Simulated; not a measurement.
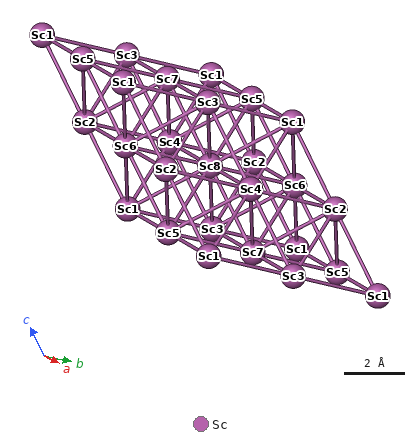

*The input geometry (ball-and-stick view of the cell of the calculation, seen at an oblique angle; atoms are numbered from 1 in the order of the input).*

## Single-point calculation, with input and output: Sc

- system: Sc (8 atoms in the cell)
- method: DFT r2SCAN, scalar-relativistic, plane waves, PAW, no spin polarisation

The structure derives from an entry of the Crystallography Open Database. It belongs to a series of runs on one base structure; here: the host in the larger cell, on the changed cell's mesh. Figures and captions count atoms from 1; the log counts them from 0 in places.

## Output
```
Engine: dft, aarch64-unknown-linux-gnu
Pseudopotentials: kind: paw
Pseudopotential: Sc, paw, valence charge 11, recommended cutoff 500 eV (meta_gga), Sc.paw
Functional definition: r2SCAN
  parameter k0 = 0.174
  parameter k1 = 0.065
  parameter a1 = 4.9479
  exchange = r2scan_x(k0 = k0, k1 = k1, a1 = a1)
  correlation = r2scan_c
Crystal: 8 atoms, lattice volume = 200.827 Å³
Basis set: ecut = 500 eV, 5053 PW (Γ), exchange–correlation on 200×200×200 points (64 copies of the dense FFT grid, shifted against one another)
Bands: 53, of which v1, the nominal top of the filled ones, is band 44 counted from 1 (43 counted from 0)
Symmetry: 128 space group operations
Space group: I4/mmm (ITA 139), of the structure as read, at distance tolerance 5.9e-5 Å
k-points: 30 of 216
Non-local potential: Sc, projectors of the file, l = 0: 3, l = 1: 2, l = 2: 3, l = 3: 1
PAW form: soft (Blöchl's): semilocal exchange-correlation on the pseudo side does not see the compensation charge
PAW frozen core: Sc, regenerated for the run's functional (the file was generated under x = pbe(κ = 0.804, μ = 0.2195149727645171), c = pbe(β = 0.06672455060314922))
PAW one-centre angular grid: Sc, 590 points (default); XC on 160 Gauss nodes
Initial density: superposition of atomic densities (neutral atoms: chi_scale 0, normalization atom), corrected by the library's trained network
Initial wavefunctions: pseudopotential atomic-orbital guess
Functional: x = r2scan, c = r2scan; τ floored in thin density (d = 2e-4 eV/Å³)
SCF iter   1: F=—  HF=-17124.051083 eV  |F-HF|=—  |Δ(HF+E_count)|=         —  Δρ=1.06e-2  dr2=2.32e-1  dr2_τ=1.87e-2  ethr=1.77e-3  ⟨swp⟩=5.2  Hψ=5900  notcnv=0
preconditioner: auto → Kerker (q_TF=auto, 2.378 Å⁻¹)  [metal: Δε(μ)=0.002 eV  Ē_g=2.182 eV  σ=0.100 eV  W_gap=0.01  n_scr=58 (ndim 8)  ℏωp=12.8 eV  f_vac=0.000  D(μ)=16.16/eV (n_scr^D=168)]
SCF iter   2: F=—  HF=-17124.150902 eV  |F-HF|=—  |Δ(HF+E_count)|=   9.98e-2  Δρ=4.85e-3  dr2=5.68e-2  dr2_τ=1.52e-3  ethr=2.63e-4  ⟨swp⟩=2.3  Hψ=3087  notcnv=0  defer=23
SCF iter   3: F=—  HF=-17124.138724 eV  |F-HF|=—  |Δ(HF+E_count)|=   1.22e-2  Δρ=1.10e-3  dr2=2.15e-3  dr2_τ=2.95e-4  ethr=6.45e-5  ⟨swp⟩=3.1  Hψ=3295  notcnv=0  defer=24
SCF iter   4: F=—  HF=-17124.139800 eV  |F-HF|=—  |Δ(HF+E_count)|=   1.08e-3  Δρ=3.07e-4  dr2=2.29e-4  dr2_τ=2.97e-6  ethr=2.44e-6  ⟨swp⟩=3.1  Hψ=2809  notcnv=0  defer=24
SCF iter   5: F=—  HF=-17124.139843 eV  |F-HF|=—  |Δ(HF+E_count)|=   4.24e-5  Δρ=2.98e-5  dr2=1.43e-6  dr2_τ=1.16e-7  ethr=2.60e-7  ⟨swp⟩=3.0  Hψ=2719  notcnv=0  defer=24
SCF iter   6: F=—  HF=-17124.139655 eV  |F-HF|=—  |Δ(HF+E_count)|=   1.88e-4  Δρ=1.12e-5  dr2=1.96e-7  dr2_τ=5.60e-9  ethr=1.14e-10  ⟨swp⟩=12.2  Hψ=6529  notcnv=0
SCF iter   7: F=-17124.139655 eV  HF=-17124.139655 eV  |F-HF|=3.10e-9  |Δ(HF+E_count)|=   1.13e-7  Δρ=2.31e-6  dr2=1.23e-8  dr2_τ=1.99e-10  ethr=1.14e-10  ⟨swp⟩=3.2  Hψ=4391  notcnv=0
the search or the solves at the SCF's close seem to have found levels that the self-consistency loop had missed (the run counts 1). By its estimate they hold under 1e-12 electrons; where the run keeps them, the occupations were computed again with them
SCF 1 converged in 7 iterations: F = -17124.139655 eV  dr2 = 1.23e-8
  greatest PAW one-centre occupation: 0.998 electrons in one spin orbital (limit 2), on the Sc atom at site 7 (counted from 0), in its partial waves of l = 0
```

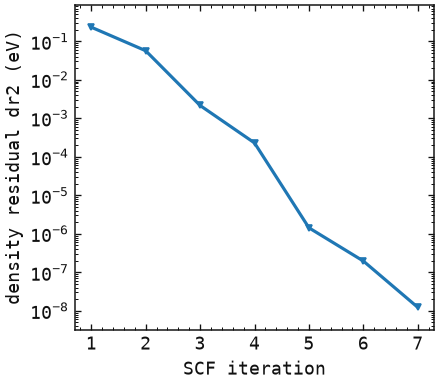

*Convergence of the self-consistent field: density residual dr2 against the SCF iteration.*

The residual falls at every step.

```
SCF converged after 7 iterations
Free energy (F): -17124.139655 eV
Harris-Foulkes:  -17124.139655 eV  (|F-HF|=3.10e-9)
Internal energy: -17124.057142 eV  (E = F + TS)
E sigma→0 (E₀):  -17124.098398 eV
Entropy (-TS):   -0.082514 eV (-10.314 meV/atom)
Fermi energy:    9.124238 eV
--- Per-component energies (eV) ---
  E_band       = -1459.089502
  E_kinetic    = 2078.508975
  E_local      = -6774.324971  (includes V_loc(G=0)·N_el)
  E_nonlocal   = 654.730433
  E_hartree    = 2302.897458
  E_xc         = -797.939302
  E_vxc        = -1127.937829  (∫ρ·V_xc dr)
  E_paw        = -7711.248362  (= ΣΔE_a)
  E_vpaw       = -970.390854  (= ΣTr[D̂ρ^β])
  E_aug_tail   = 0.000040  (compensation charges beyond the density's cutoff)
  E_vtau       = 74.538050  (kinetic-family band-sum trace: ∫τ·v_τ [+ j·A + Jᵃ·Aᵃ] dr)
  E_ewald      = -6874.773478
  E_core_change = -1.907935  (= ΣΔE_core)
  E_smearing   = -0.082514  (= −TS)
  E_closure    = 0.000000  (closes the sum)
  Σ components = -17124.139655   (vs F -17124.139655, Δ=0.00e0)
--- Forces (eV/Å), atoms counted from 1 ---
  atom   1  Sc     0.00000000    -0.00000000     0.00000000
  atom   2  Sc     0.00000000    -0.00000000     0.00000000
  atom   3  Sc     0.00000000    -0.00000000     0.00000000
  atom   4  Sc     0.00000000     0.00000000     0.00000000
  atom   5  Sc     0.00000000     0.00000000    -0.00000000
  atom   6  Sc     0.00000000     0.00000000    -0.00000000
  atom   7  Sc     0.00000000     0.00000000    -0.00000000
  atom   8  Sc     0.00000000     0.00000000    -0.00000000
  max |Σ_I F_I| component: 9.03e-29 eV/Å
--- Stress (GPa, compression-positive) ---
        0.046797       0.000000       0.000000
       -0.000000       0.046797      -0.000000
        0.000000      -0.000000      -0.130577
  P = ⅓ Tr σ = -0.0123 GPa (-0.123 kbar)
--- Band table (eV; the first three rows and the last of 30) ---
  k-point 0: bands = ["-42.5150", "-42.4583", "-42.4583", "-42.4583", "-42.4583", "-42.4414", "-42.4391", "-42.4391", "-20.3207", "-20.3207", "-20.3207", "-20.3207", "-20.2970", "-20.2970", "-20.2932", "-20.0798", "-20.0798", "-20.0694", "-20.0694", "-20.0689", "-20.0689", "-19.9889", "-19.9889", "-19.9889", "-19.9889", "-19.9854", "-19.9854", "-19.9854", "-19.9854", "-19.9383", "-19.9383", "-19.9357", "3.6108", "7.3321", "7.3321", "7.3321", "7.3321", "7.5929", "7.6044", "7.6044", "8.5666", "8.5666", "8.5973", "9.1440", "9.1440", "9.1440", "9.1440", "10.7487", "10.7487", "10.7487", "10.7487", "10.8202", "10.8202"]
  k-point 1: bands = ["-42.5099", "-42.4583", "-42.4583", "-42.4583", "-42.4583", "-42.4442", "-42.4412", "-42.4392", "-20.3009", "-20.3009", "-20.3009", "-20.3009", "-20.2819", "-20.2784", "-20.2748", "-20.0849", "-20.0841", "-20.0804", "-20.0714", "-20.0704", "-20.0600", "-20.0060", "-20.0060", "-20.0060", "-20.0060", "-19.9880", "-19.9880", "-19.9880", "-19.9880", "-19.9643", "-19.9479", "-19.9447", "3.8530", "7.2880", "7.2880", "7.2880", "7.2880", "7.4199", "7.7709", "7.7809", "8.6480", "8.6842", "8.6906", "9.1377", "9.1377", "9.1377", "9.1377", "10.4891", "10.6248", "10.6821", "10.6821", "10.6821", "10.6821"]
  k-point 2: bands = ["-42.4960", "-42.4584", "-42.4584", "-42.4584", "-42.4584", "-42.4581", "-42.4407", "-42.4396", "-20.2498", "-20.2498", "-20.2498", "-20.2498", "-20.2407", "-20.2377", "-20.2128", "-20.1269", "-20.1256", "-20.0810", "-20.0758", "-20.0566", "-20.0566", "-20.0566", "-20.0566", "-20.0446", "-20.0358", "-20.0336", "-19.9883", "-19.9883", "-19.9883", "-19.9883", "-19.9739", "-19.9692", "4.5467", "6.6914", "7.1761", "7.1761", "7.1761", "7.1761", "8.2004", "8.2063", "8.8951", "8.9464", "9.0471", "9.2870", "9.2870", "9.2870", "9.2870", "9.8714", "9.9727", "10.1956", "10.3158", "10.3158", "10.3158"]
  k-point 29: bands = ["-42.4782", "-42.4782", "-42.4585", "-42.4585", "-42.4585", "-42.4585", "-42.4390", "-42.4390", "-20.2167", "-20.2167", "-20.2167", "-20.2167", "-20.1892", "-20.1892", "-20.1892", "-20.1892", "-20.1212", "-20.1212", "-20.0926", "-20.0926", "-20.0926", "-20.0926", "-20.0734", "-20.0734", "-20.0041", "-20.0041", "-20.0041", "-20.0041", "-19.9857", "-19.9857", "-19.9857", "-19.9857", "5.5443", "5.5443", "7.1439", "7.1439", "7.1439", "7.1439", "8.4514", "8.4514", "9.3669", "9.3669", "9.3669", "9.3669", "9.4817", "9.4817", "9.4817", "9.4817", "9.5775", "9.5775", "9.9695", "9.9695", "9.9695"]
```

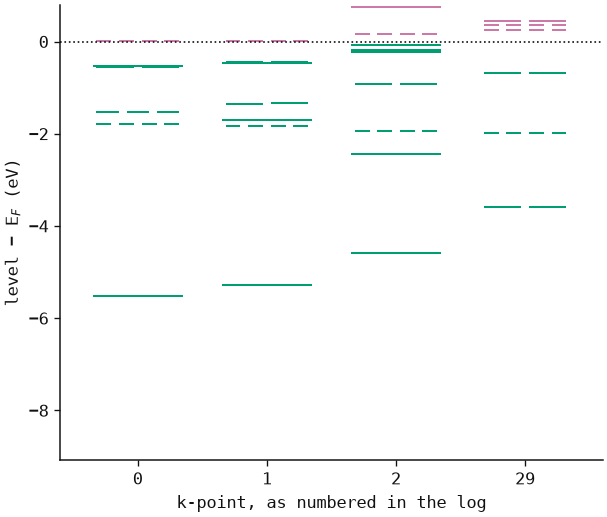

*Kohn–Sham levels near the Fermi level (dotted) at the few k-points that the log prints; levels within 0.02 eV of each other stand side by side.*

The system is metallic on the full mesh.

The run was set up as follows.

## The input
```yaml
crystal:
  lattice:
    - [-3.2752657034, 3.2752657034, 4.6802576684]
    - [3.2752657034, -3.2752657034, 4.6802576684]
    - [3.2752657034, 3.2752657034, -4.6802576684]
  atoms:
    - { symbol: Sc, position: [0.0, 0.0, 0.0] }
    - { symbol: Sc, position: [0.0, 0.0, 0.5] }
    - { symbol: Sc, position: [0.0, 0.5, 0.0] }
    - { symbol: Sc, position: [0.0, 0.5, 0.5] }
    - { symbol: Sc, position: [0.5, 0.0, 0.0] }
    - { symbol: Sc, position: [0.5, 0.0, 0.5] }
    - { symbol: Sc, position: [0.5, 0.5, 0.0] }
    - { symbol: Sc, position: [0.5, 0.5, 0.5] }
basis:
  ecutwfc: 500
kpoints:
  mp_grid: { grid: [6, 6, 6] }
hamiltonian:
  xc: r2scan
scf:
  occupations: { method: gaussian, width: 0.1 }
output:
  forces: true
  stress: true
  eigenvalues: true
```

Command:
```bash
dft run input.yaml --threads 2 --pin off --max-ram 5120MiB --backend cpu --events-out ev --progress --plain --runs-dir out
```

## Results in brief

- outcome: converged
- space group (tolerance 0.01 Å): I4/mmm (139)
- electrons treated: 88
- free energy: −17124.1397 eV
- Fermi energy: 9.124 eV
- gap on the k-point mesh: none (metallic)
- pressure: −0.01 GPa
- largest force (length of the vector): under 0.001 eV/Å
- hardware: 2 threads of Arm Neoverse V2, 24 GiB of memory available, shared host
- wall time: 22 s (CPU time 42 s)
- peak memory: 1.2 GiB
